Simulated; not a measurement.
**V4GaS8 (F-43m): from the cell to its phonons**

How does V4GaS8 (F-43m) vibrate, and is this structure a minimum?

Program: an electronic-structure code. Level of theory: DFT PBEsol, scalar-relativistic, plane waves, PAW. Results are calculated unless marked as measured.

## 1. Starting point

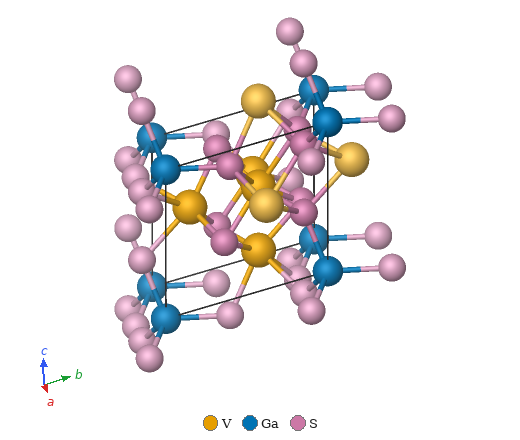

Start, viewed slightly off an axis; vanadium orange, gallium blue, sulfur pink. Some periodic images of atoms are drawn too.

## 2. Bringing the structure to rest

Harmonic phonons are second derivatives at a point where the forces vanish, and they are wanted at zero stress, so atoms and cell are relaxed first.

The input, input.yaml:

```yaml
crystal:
  lattice:
    - [0.0, 4.8305, 4.8305]
    - [4.8305, 0.0, 4.8305]
    - [4.8305, 4.8305, 0.0]
  atoms:
    - { symbol: V, position: [0.606, 0.606, 0.606], spin: 1.11 }
    - { symbol: V, position: [0.182, 0.606, 0.606], spin: 1.11 }
    - { symbol: V, position: [0.606, 0.606, 0.182], spin: 1.11 }
    - { symbol: V, position: [0.606, 0.182, 0.606], spin: 1.11 }
    - { symbol: Ga, position: [0.0, 0.0, 0.0] }
    - { symbol: S, position: [0.3707, 0.3707, 0.3707] }
    - { symbol: S, position: [0.8879, 0.3707, 0.3707] }
    - { symbol: S, position: [0.3707, 0.3707, 0.8879] }
    - { symbol: S, position: [0.3707, 0.8879, 0.3707] }
    - { symbol: S, position: [0.8642, 0.8642, 0.8642] }
    - { symbol: S, position: [0.4074, 0.8642, 0.8642] }
    - { symbol: S, position: [0.8642, 0.8642, 0.4074] }
    - { symbol: S, position: [0.8642, 0.4074, 0.8642] }
kpoints:
  mp_grid: { grid: [6, 6, 6] }
hamiltonian:
  xc: pbesol
scf:
  occupations: { method: gaussian, width: 0.1 }
output:
  forces: true
  stress: true
  eigenvalues: true
  populations: true
magnetization:
  spin_polarized: true
relax:
  adjacent_minimum: "off"
  f_tol: 0.005
  max_steps: 80
  cell: { stress_tol: 0.05 }
```

Run with:

```sh
$ dft run input.yaml --threads 16 --pin off --max-ram 61440MiB --backend cuda --events-out ev --progress --plain --runs-dir out
```

Numbers of over 12 decimals in the logs are rounded to 6 here.

The log of the run:

```text
Engine: dft, aarch64-unknown-linux-gnu
Pseudopotentials: kind: paw
Pseudopotential: V, paw, valence charge 13, recommended cutoff 420 eV (normal), V.paw
Pseudopotential: Ga, paw, valence charge 13, recommended cutoff 420 eV (normal), Ga.paw
Pseudopotential: S, paw, valence charge 6, recommended cutoff 420 eV (normal), S.paw
Functional definition: PBEsol
  exchange = pbesol_x
  correlation = pbesol_c
device memory: the entry about to start is reckoned to put 17.3 GiB on a device that reports 182.5 GiB free
GPU FFT provider: cuFFT
GPU libraries: cuBLAS 13.8.1, cuFFT 12.4.0, cuSOLVER 12.3.2
GPU matrix products: emulated (plane waves: as basis.precision tells), large ones in fixed point in workspaces of 1.00 GiB
Crystal: 13 atoms, lattice volume = 225.427 Å³
Basis set: ecut = 420 eV, 4477 PW (Γ), exchange–correlation on 96×96×96 points (8 copies of the dense FFT grid, shifted against one another)
Bands: 72, of which v1, the nominal top of the filled ones, is band 57 counted from 1 (56 counted from 0)
Symmetry: 24 space group operations
Space group: F-43m (ITA 216), of the structure as read, at distance tolerance 6.1e-5 Å
Magnetic group: BNS 216.74 (UNI 1576), of the structure as read, at distance tolerance 6.1e-5 Å
k-points: 16 of 216 (time reversal used)
Non-local potential: V, projectors of the file, l = 0: 3, l = 1: 2, l = 2: 3, l = 3: 1
Non-local potential: Ga, projectors of the file, l = 0: 2, l = 1: 2, l = 2: 3, l = 3: 1
Non-local potential: S, projectors of the file, l = 0: 2, l = 1: 2, l = 2: 2
PAW form: soft (Blöchl's): semilocal exchange-correlation on the pseudo side does not see the compensation charge
PAW frozen core: V, regenerated for the run's functional, and the local potential with it (the file was generated under x = pbe(κ = 0.804, μ = 0.219515), c = pbe(β = 0.066725))
PAW frozen core: Ga, regenerated for the run's functional, and the local potential with it (the file was generated under x = pbe(κ = 0.804, μ = 0.219515), c = pbe(β = 0.066725))
PAW frozen core: S, regenerated for the run's functional, and the local potential with it (the file was generated under x = pbe(κ = 0.804, μ = 0.219515), c = pbe(β = 0.066725))
PAW one-centre angular grid: V, 590 points (default); XC on 64 Gauss nodes
PAW one-centre angular grid: Ga, 590 points (default); XC on 64 Gauss nodes
PAW one-centre angular grid: S, 110 points (default); XC on 64 Gauss nodes
Initial density: superposition of atomic densities (chi_scale 0.1, normalization cell, long waves kept (reshape's long-wave potential 0.02 eV rms))
Starting moments: Σ|m| = 4.44 μB on 4 of 13 sites
Initial wavefunctions: pseudopotential atomic-orbital guess
GPU buffer pool allocated for 110592 grid points (all kernels)
GPU transforms: local potential and band sums: pruned to the plane-wave sphere, on 45×45×45
Functional: x = pbesol(κ = 0.804, μ = 0.123457), c = pbesol(β = 0.046)
SCF iter   1: F=—  HF=-22379.323145 eV  |F-HF|=—  |Δ(HF+E_count)|=         —  Δρ=2.93e-2 (↑2.93e-2 ↓2.38e-2)  dr2=1.08e1  dr2_m=1.54e-1  M=3.504 μB ∫|m|=4.135 μB  β_m=0.30  ethr=3.10e-3  ⟨swp⟩=6.5  Hψ=8561  notcnv=0
Mixer restart at iter 1: flushing history
preconditioner: auto → Kerker (q_TF=auto, 2.432 Å⁻¹)  [metal: Δε(μ)=0.021 eV  Ē_g=8.583 eV  σ=0.100 eV  W_gap=0.12  n_scr=58 (ndim 8)  ℏωp=22.3 eV  f_vac=0.000  D(μ)=13.80/eV (n_scr^D=136)]
spin=Collinear: Kerker preconditioning applied to the charge; magnetization (m = ρ↑ − ρ↓) channel mixes plain (no charge-response kernel on spin).
SCF iter   2: F=—  HF=-22377.229895 eV  |F-HF|=—  |Δ(HF+E_count)|=    2.09e0  Δρ=1.82e-2 (↑1.82e-2 ↓1.75e-2)  dr2=7.67e0  dr2_m=6.18e-2  M=3.581 μB ∫|m|=4.235 μB  β_m=0.56  ethr=3.10e-3  ⟨swp⟩=2.9  Hψ=3872  notcnv=0  defer=253
SCF iter   3: F=—  HF=-22376.937762 eV  |F-HF|=—  |Δ(HF+E_count)|=   2.92e-1  Δρ=8.24e-3 (↑8.24e-3 ↓8.17e-3)  dr2=2.97e0  dr2_m=5.12e-3  M=3.727 μB ∫|m|=4.382 μB  β_m=0.77  ethr=3.10e-3  ⟨swp⟩=2.3  Hψ=3425  notcnv=0  defer=253
SCF iter   4: F=—  HF=-22375.939780 eV  |F-HF|=—  |Δ(HF+E_count)|=   9.98e-1  Δρ=5.69e-3 (↑4.67e-3 ↓5.69e-3)  dr2=2.23e-1  dr2_m=2.92e-3  M=3.996 μB ∫|m|=4.606 μB  β_m=0.82  ethr=2.63e-3  ⟨swp⟩=3.0  Hψ=3774  notcnv=0  defer=277
SCF iter   5: F=—  HF=-22376.301380 eV  |F-HF|=—  |Δ(HF+E_count)|=         —  Δρ=7.73e-3 (↑4.89e-3 ↓7.73e-3)  dr2=8.86e-2  dr2_m=6.73e-2  M=4.593 μB ∫|m|=5.258 μB  β_m=0.82  ethr=1.97e-4  ⟨swp⟩=2.0  Hψ=3880  notcnv=0  defer=274
Mixer restart at iter 5: flushing history
SCF iter   6: F=—  HF=-22376.342681 eV  |F-HF|=—  |Δ(HF+E_count)|=   4.13e-2  Δρ=4.26e-3 (↑4.26e-3 ↓3.62e-3)  dr2=2.13e-2  dr2_m=2.51e-2  M=4.801 μB ∫|m|=5.538 μB  β_m=0.83  ethr=7.84e-5  ⟨swp⟩=2.0  Hψ=3833  notcnv=0  defer=274
SCF iter   7: F=—  HF=-22376.326248 eV  |F-HF|=—  |Δ(HF+E_count)|=   1.64e-2  Δρ=2.07e-3 (↑1.84e-3 ↓2.07e-3)  dr2=1.01e-2  dr2_m=4.63e-3  M=4.843 μB ∫|m|=5.613 μB  β_m=0.78  ethr=1.88e-5  ⟨swp⟩=3.0  Hψ=4203  notcnv=0  defer=273
SCF iter   8: F=—  HF=-22376.315682 eV  |F-HF|=—  |Δ(HF+E_count)|=   1.06e-2  Δρ=3.00e-4 (↑2.97e-4 ↓3.00e-4)  dr2=7.31e-4  dr2_m=1.02e-4  M=4.897 μB ∫|m|=5.711 μB  β_m=0.78  ethr=8.94e-6  ⟨swp⟩=2.1  Hψ=3772  notcnv=0  defer=264
SCF iter   9: F=—  HF=-22376.315752 eV  |F-HF|=—  |Δ(HF+E_count)|=   7.02e-5  Δρ=2.75e-4 (↑2.75e-4 ↓1.11e-4)  dr2=6.38e-4  dr2_m=3.14e-5  M=4.897 μB ∫|m|=5.714 μB  β_m=0.89  ethr=6.47e-7  ⟨swp⟩=2.0  Hψ=3608  notcnv=0  defer=264
SCF iter  10: F=—  HF=-22376.315790 eV  |F-HF|=—  |Δ(HF+E_count)|=   3.75e-5  Δρ=1.74e-4 (↑1.74e-4 ↓1.46e-4)  dr2=2.42e-4  dr2_m=1.11e-6  M=4.896 μB ∫|m|=5.715 μB  β_m=0.95  ethr=5.64e-7  ⟨swp⟩=2.0  Hψ=3199  notcnv=0  defer=264
SCF iter  11: F=—  HF=-22376.315878 eV  |F-HF|=—  |Δ(HF+E_count)|=   8.82e-5  Δρ=1.09e-4 (↑1.09e-4 ↓3.81e-5)  dr2=3.98e-5  dr2_m=4.43e-6  M=4.898 μB ∫|m|=5.719 μB  β_m=0.97  ethr=2.14e-7  ⟨swp⟩=2.0  Hψ=2904  notcnv=0  defer=264
SCF iter  12: F=—  HF=-22376.315885 eV  |F-HF|=—  |Δ(HF+E_count)|=   7.06e-6  Δρ=1.85e-5 (↑1.85e-5 ↓9.69e-6)  dr2=9.28e-7  dr2_m=3.12e-7  M=4.898 μB ∫|m|=5.719 μB  β_m=0.99  ethr=3.53e-8  ⟨swp⟩=2.0  Hψ=4002  notcnv=0  defer=264
SCF iter  13: F=—  HF=-22376.315885 eV  |F-HF|=—  |Δ(HF+E_count)|=   2.58e-7  Δρ=2.13e-6 (↑1.57e-6 ↓2.13e-6)  dr2=3.37e-8  dr2_m=1.32e-9  M=4.898 μB ∫|m|=5.718 μB  β_m=0.99  ethr=8.21e-10  ⟨swp⟩=2.2  Hψ=3780  notcnv=0  defer=264
SCF iter  14: F=-22376.315885 eV  HF=-22376.315885 eV  |F-HF|=1.11e-9  |Δ(HF+E_count)|=   5.92e-9  Δρ=4.50e-7 (↑4.26e-7 ↓4.50e-7)  dr2=3.04e-9  dr2_m=8.11e-11  M=4.898 μB ∫|m|=5.718 μB  ethr=2.98e-11  ⟨swp⟩=8.2  Hψ=9588  notcnv=0
[...]
SCF iter   4: F=—  HF=-22376.563678 eV  |F-HF|=—  |Δ(HF+E_count)|=   2.00e-7  Δρ=2.10e-6 (↑2.10e-6 ↓2.00e-6)  dr2=6.27e-8  dr2_m=8.87e-12  M=-0.000 μB ∫|m|=0.000 μB  β_m=0.80  ethr=5.01e-11  ⟨swp⟩=2.0  Hψ=3982  notcnv=0
SCF iter   5: F=—  HF=-22376.563678 eV  |F-HF|=—  |Δ(HF+E_count)|=   1.71e-7  Δρ=1.11e-6 (↑1.11e-6 ↓1.03e-6)  dr2=3.21e-8  dr2_m=7.93e-12  M=-0.000 μB ∫|m|=0.000 μB  β_m=0.90  ethr=5.01e-11  ⟨swp⟩=2.0  Hψ=3664  notcnv=0
SCF iter   6: F=—  HF=-22376.563678 eV  |F-HF|=—  |Δ(HF+E_count)|=   1.36e-8  Δρ=2.93e-7 (↑2.49e-7 ↓2.93e-7)  dr2=7.55e-10  dr2_m=6.73e-12  M=-0.000 μB ∫|m|=0.000 μB  β_m=0.90  ethr=2.84e-11  ⟨swp⟩=2.0  Hψ=3516  notcnv=0
SCF iter   7: F=—  HF=-22376.563678 eV  |F-HF|=—  |Δ(HF+E_count)|=  4.44e-10  Δρ=1.80e-7 (↑1.80e-7 ↓1.13e-7)  dr2=3.45e-10  dr2_m=3.01e-12  M=-0.000 μB ∫|m|=0.000 μB  β_m=0.91  ethr=1.00e-12  ⟨swp⟩=2.0  Hψ=4156  notcnv=0
SCF iter   8: F=—  HF=-22376.563678 eV  |F-HF|=—  |Δ(HF+E_count)|=  6.55e-11  Δρ=1.08e-7 (↑5.29e-8 ↓1.08e-7)  dr2=2.02e-11  dr2_m=9.92e-12  M=-0.000 μB ∫|m|=0.000 μB  β_m=0.93  ethr=1.00e-12  ⟨swp⟩=2.0  Hψ=3021  notcnv=0
SCF iter   9: F=—  HF=-22376.563678 eV  |F-HF|=—  |Δ(HF+E_count)|=  1.09e-11  Δρ=1.10e-7 (↑1.10e-7 ↓7.36e-8)  dr2=1.38e-10  dr2_m=7.96e-13  M=-0.000 μB ∫|m|=0.000 μB  β_m=0.96  ethr=1.00e-12  ⟨swp⟩=1.0  Hψ=2304  notcnv=0
SCF iter  10: F=-22376.563678 eV  HF=-22376.563678 eV  |F-HF|=4.73e-11  |Δ(HF+E_count)|=  7.28e-12  Δρ=7.64e-8 (↑4.54e-8 ↓7.64e-8)  dr2=5.44e-11  dr2_m=5.59e-13  M=-0.000 μB ∫|m|=0.000 μB  ethr=1.00e-12  ⟨swp⟩=2.1  Hψ=6095  notcnv=0
the starting moments were not kept: the SCF closed with an absolute magnetisation of 6.0e-5 μB, where they sum to 4.44 μB in size (4 sites). That is at most 0.1 of that sum.
SCF 8 converged in 10 iterations: F = -22376.563678 eV  dr2 = 5.44e-11
relax step   8: F+E_penalty+E_count = -22376.56367769 eV  Δ(F+E_penalty+E_count) = +1.572e-3 eV  max|allowed force component| = 3.855e-4 eV/Å  Δτ_max = 0.0000 Å  P = -0.003 GPa  Ω = 214.886 Å³  stress off target by 2.86e-3 GPa  SCF on the basis re-selected at this cell (its energy is not comparable with the rows above)  (10 SCF iters)
basis re-selected at this cell: Δ(F+E_penalty+E_count) = +1.572e-3 eV, ΔP = -0.003 GPa vs the last step (what re-selecting the basis moved, of the pressure what is left beyond the Pulay correction that the steps carried, after the strain that the cell walked since its last selection, with what the two solves' SCF thresholds leave and, on support functions, any second-order correction that the steps lacked; it is no measure of the basis error at this ecutwfc). The dense FFT grid was sized anew with the basis: this SCF ran on 45×45×45 points, the steps before it on 48×48×48, so part of this shift can come from that change (see relax.cell in the input reference). [rest of the remark cut]
SCF converged after 10 iterations
Magnetization: -0.0000 μB (56.5000 up, 56.5000 down)
Absolute magnetization: 0.0001 μB (∫|ρ↑−ρ↓|, with the PAW one-centre terms)
Spin contamination: 0.0000 ħ² per cell (⟨S²⟩ above its minimum at these occupations)
Per-site moments (μB) at R_I (Å): [(-1.0687498706406122e-5, 0.931120), (-1.068749870737771e-5, 0.931120), (-1.0687498706469061e-5, 0.931120), (-1.0687498706730378e-5, 0.931120), (-1.301187387828781e-7, 0.934664), (6.152626348182604e-7, 0.931120), (6.152626337761337e-7, 0.931120), (6.15262634926635e-7, 0.931120), (6.152626342312741e-7, 0.931120), (4.794365652580837e-7, 0.934664), (4.794365661489076e-7, 0.934664), (4.794365651454286e-7, 0.934664), (4.794365655758299e-7, 0.934664)]
Free energy (F): -22376.563678 eV
Harris-Foulkes:  -22376.563678 eV  (|F-HF|=4.73e-11)
Internal energy: -22376.522680 eV  (E = F + TS)
E sigma→0 (E₀):  -22376.543179 eV
Entropy (-TS):   -0.040998 eV (-3.154 meV/atom)
Fermi energy:    9.906895 eV
--- Per-component energies (eV) ---
  E_band       = -856.505944
  E_kinetic    = 2325.577849
  E_local      = -9136.480014  (includes V_loc(G=0)·N_el)
  E_nonlocal   = 475.933684
  E_hartree    = 4071.015466
  E_xc         = -1360.808810
  E_vxc        = -1423.829773  (∫ρ·V_xc dr)
  E_paw        = -10968.156921  (= ΣΔE_a)
  E_vpaw       = -1239.740266  (= ΣTr[D̂ρ^β])
  E_aug_tail   = 0.000941  (compensation charges beyond the density's cutoff)
  E_ewald      = -7785.562164
  E_core_change = 1.957289  (= ΣΔE_core)
  E_smearing   = -0.040998  (= −TS)
  E_closure    = 0.000000  (closes the sum)
  Σ components = -22376.563678   (vs F -22376.563678, Δ=0.00e0)
--- Forces (eV/Å), atoms counted from 1 ---
  atom   1  V     -0.00006624    -0.00006624    -0.00006624
  atom   2  V     -0.00006624     0.00006624     0.00006624
  atom   3  V      0.00006624     0.00006624    -0.00006624
  atom   4  V      0.00006624    -0.00006624     0.00006624
  atom   5  Ga     0.00000000     0.00000000     0.00000000
  atom   6  S     -0.00038549    -0.00038549    -0.00038549
  atom   7  S     -0.00038549     0.00038549     0.00038549
  atom   8  S      0.00038549     0.00038549    -0.00038549
  atom   9  S      0.00038549    -0.00038549     0.00038549
  atom  10  S      0.00036569     0.00036569     0.00036569
  atom  11  S      0.00036569    -0.00036569    -0.00036569
  atom  12  S     -0.00036569    -0.00036569     0.00036569
  atom  13  S     -0.00036569     0.00036569    -0.00036569
  max |Σ_I F_I| component: 1.01e-16 eV/Å
--- Stress (GPa, compression-positive) ---
       -0.002858      -0.000000      -0.000000
       -0.000000      -0.002858       0.000000
       -0.000000       0.000000      -0.002858
  P = ⅓ Tr σ = -0.0029 GPa (-0.029 kbar)
--- Band table (eV; the first three rows and the last of 32) ---
  k-point 0 ↑: bands = [... 53 lower, 9.0698, 9.0698, 9.0698, 9.9946, 9.9946, 9.9946, 11.4237, 11.4237, ... 11 higher]
  k-point 1 ↑: bands = [... 53 lower, 8.9046, 9.1710, 9.1710, 10.0303, 10.0303, 10.0664, 11.3552, 11.3552, ... 11 higher]
  k-point 2 ↑: bands = [... 53 lower, 8.7765, 9.3403, 9.3403, 10.0456, 10.0456, 10.0979, 11.3019, 11.3103, ... 11 higher]
  k-point 15 ↓: bands = [... 53 lower, 9.1671, 9.4711, 9.5447, 9.8045, 10.1365, 10.1648, 11.1865, 11.2738, ... 11 higher]
--- Relaxed structure (7 steps of the walk, 7 accepted, 1 SCFs on fresh bases) ---
  F+E_penalty+E_count = -22376.56367769 eV   max|allowed force component| = 3.855e-4 eV/Å   (the final SCF, on the basis selected at the relaxed cell)
  cell:  # Å, volume = 214.8861 Å³
    - [0, 4.754003, 4.754003]
    - [4.754003, 0, 4.754003]
    - [4.754003, 4.754003, 0]
  atoms:
    - { symbol: V, position: [0.603890, 0.603890, 0.603890] }
    - { symbol: V, position: [0.188331, 0.603890, 0.603890] }
    - { symbol: V, position: [0.603890, 0.603890, 0.188331] }
    - { symbol: V, position: [0.603890, 0.188331, 0.603890] }
    - { symbol: Ga, position: [3.064595727726491e-19, 0, 0] }
    - { symbol: S, position: [0.369488, 0.369488, 0.369488] }
    - { symbol: S, position: [0.891536, 0.369488, 0.369488] }
    - { symbol: S, position: [0.369488, 0.369488, 0.891536] }
    - { symbol: S, position: [0.369488, 0.891536, 0.369488] }
    - { symbol: S, position: [0.862412, 0.862412, 0.862412] }
    - { symbol: S, position: [0.412765, 0.862412, 0.862412] }
    - { symbol: S, position: [0.862412, 0.862412, 0.412765] }
    - { symbol: S, position: [0.862412, 0.412765, 0.862412] }
--- Löwdin populations: 13 sites ---
  site symbol       q [e]    m [muB]
     0      V     12.3976    -0.0000
     1      V     12.3976    -0.0000
     2      V     12.3976    -0.0000
     3      V     12.3976    -0.0000
     4     Ga     12.8013    -0.0000
     5      S      6.1761     0.0000
     6      S      6.1761     0.0000
     7      S      6.1761     0.0000
     8      S      6.1761     0.0000
     9      S      6.2526     0.0000
    10      S      6.2526     0.0000
    11      S      6.2526     0.0000
    12      S      6.2526     0.0000
  spilling = 0.007908 (of n_electrons = 113.000000)
```

Run time: 10 s. Hardware: 1 × NVIDIA GB200 with 16 threads of Arm Neoverse V2, shared host; peak memory 1.2 GiB; 56 s of CPU time.

Relaxation path:

```tsv
step	energy less that of the first step (eV)	largest force component (eV/Å)	pressure (GPa)	volume (Å³)
1	0.0000	0.2095	-2.82	225.43
2	-0.0751	0.1325	-0.31	216.75
3	-0.0838	0.0158	-0.20	217.66
4	-0.1938	0.3926	-1.81	217.27
5	-0.2480	0.0391	0.30	214.06
6	-0.2494	0.0056	0.01	214.85
7	-0.2494	0.0004	0.00	214.89
8*	-0.2478	0.0004	0.00	214.89
```

Relaxation steps marked * repeat the geometry before them on a plane-wave basis chosen anew for their cell, so energy and pressure can jump there.

Forces are held to the 24 operations that the run works with; a distortion that breaks them can't arise in this run.

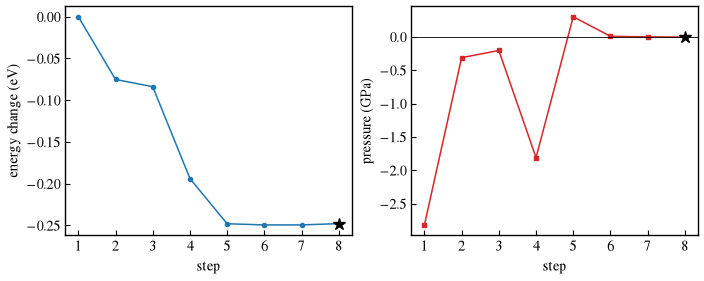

Energy and pressure along the relaxation. Stars mark steps on a basis chosen anew.

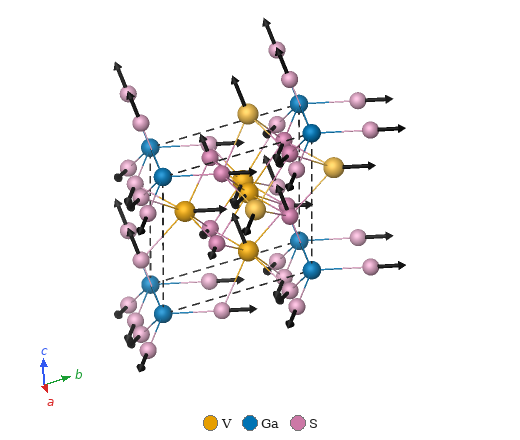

Displacements in the relaxation, exaggerated, measured against the changing cell; the longest in the cell stands for 0.03 Å. Some periodic images of atoms are drawn too.

```tsv
conventional cell, symmetrised	before	after	change
a (Å)	9.661	9.508	-1.6 %
b (Å)	9.661	9.508	-1.6 %
c (Å)	9.661	9.508	-1.6 %
volume (Å³/atom)	17.34	16.53	-4.7 %
```

The atoms that moved most (Å, as changes of fractional coordinates times the final cell):

```tsv
atom	dx	dy	dz	length
V1	-0.020	-0.020	-0.020	0.035
V2	-0.020	0.020	0.020	0.035
V3	0.020	0.020	-0.020	0.035
V4	0.020	-0.020	0.020	0.035
S10	-0.017	-0.017	-0.017	0.029
S11	-0.017	0.017	0.017	0.029
S13	0.017	-0.017	0.017	0.029
S12	0.017	0.017	-0.017	0.029
```

This step gave:

| Item | Value |
| --- | --- |
| pressure | -0.002858 GPa |
| volume per atom | 16.53 Å³ |
| gap on the k-mesh | 0 eV |

In this step the volume went from 17.34 to 16.53 Å³/atom.

## 3. Tight relaxation

Phonons need a cell at rest on their own settings, so the relaxation is repeated with tight tolerances on forces and stress on the k mesh and occupations of the first response run.

The input, input.yaml:

```yaml
crystal:
  lattice:
    - [0.0, 4.7540028126, 4.7540028126]
    - [4.7540028126, 0.0, 4.7540028126]
    - [4.7540028126, 4.7540028126, 0.0]
  atoms:
    - { symbol: V, position: [0.6038897485, 0.6038897485, 0.6038897485] }
    - { symbol: V, position: [0.1883307546, 0.6038897485, 0.6038897485] }
    - { symbol: V, position: [0.6038897485, 0.6038897485, 0.1883307546] }
    - { symbol: V, position: [0.6038897485, 0.1883307546, 0.6038897485] }
    - { symbol: Ga, position: [0.0, 0.0, 0.0] }
    - { symbol: S, position: [0.3694879045, 0.3694879045, 0.3694879045] }
    - { symbol: S, position: [0.8915362864, 0.3694879045, 0.3694879045] }
    - { symbol: S, position: [0.3694879045, 0.3694879045, 0.8915362864] }
    - { symbol: S, position: [0.3694879045, 0.8915362864, 0.3694879045] }
    - { symbol: S, position: [0.8624116649, 0.8624116649, 0.8624116649] }
    - { symbol: S, position: [0.4127650052, 0.8624116649, 0.8624116649] }
    - { symbol: S, position: [0.8624116649, 0.8624116649, 0.4127650052] }
    - { symbol: S, position: [0.8624116649, 0.4127650052, 0.8624116649] }
kpoints:
  mp_grid: { grid: [6, 6, 6] }
hamiltonian:
  xc: pbesol
scf:
  occupations: { method: methfessel_paxton, width: 0.15 }
output:
  forces: true
  stress: true
  eigenvalues: true
relax:
  adjacent_minimum: "off"
  f_tol: 0.001
  max_steps: 60
  cell: { stress_tol: 0.01 }
```

The log of the run:

```text
[...]
GPU FFT provider: cuFFT
GPU libraries: cuBLAS 13.8.1, cuFFT 12.4.0, cuSOLVER 12.3.2
[...]
Crystal: 13 atoms, lattice volume = 214.886 Å³
Basis set: ecut = 420 eV, 4279 PW (Γ), exchange–correlation on 90×90×90 points (8 copies of the dense FFT grid, shifted against one another)
[...]
- { symbol: S, position: [0.369490, 0.369490, 0.369490] }
    - { symbol: S, position: [0.891529, 0.369490, 0.369490] }
    - { symbol: S, position: [0.369490, 0.369490, 0.891529] }
    - { symbol: S, position: [0.369490, 0.891529, 0.369490] }
    - { symbol: S, position: [0.862430, 0.862430, 0.862430] }
    - { symbol: S, position: [0.412710, 0.862430, 0.862430] }
    - { symbol: S, position: [0.862430, 0.862430, 0.412710] }
    - { symbol: S, position: [0.862430, 0.412710, 0.862430] }
[key lines of the parts left out:]
SCF converged after 5 iterations
Free energy (F): -22376.540861 eV
Fermi energy:    9.928925 eV
P = ⅓ Tr σ = 0.0029 GPa (0.029 kbar)
```

It took 2.6 s on 1 × NVIDIA GB200 with 16 threads; peak memory 1.1 GiB.

Little changed from the start: no atom moved by 0.005 Å and no cell edge by 0.1 %.

Numbers from this step:

| Item | Value |
| --- | --- |
| pressure | 0.002932 GPa |
| volume per atom | 16.52 Å³ |

The largest force component left is 0.29 meV/Å and the pressure is 0.003 GPa, within the tolerances set. The cell now holds 16.52 Å³/atom.

(Part 1 of 2 ends here.)

[Logs are printed without paths, hosts, clocks, repeated set-up lines and the standing remarks that a program may print on its own settings, such as how far it seeks lower states.]

[Hosts, paths, dates, database ids (printed as entryN), source tags and the programs' standing remarks are cut or masked in the printed files.]
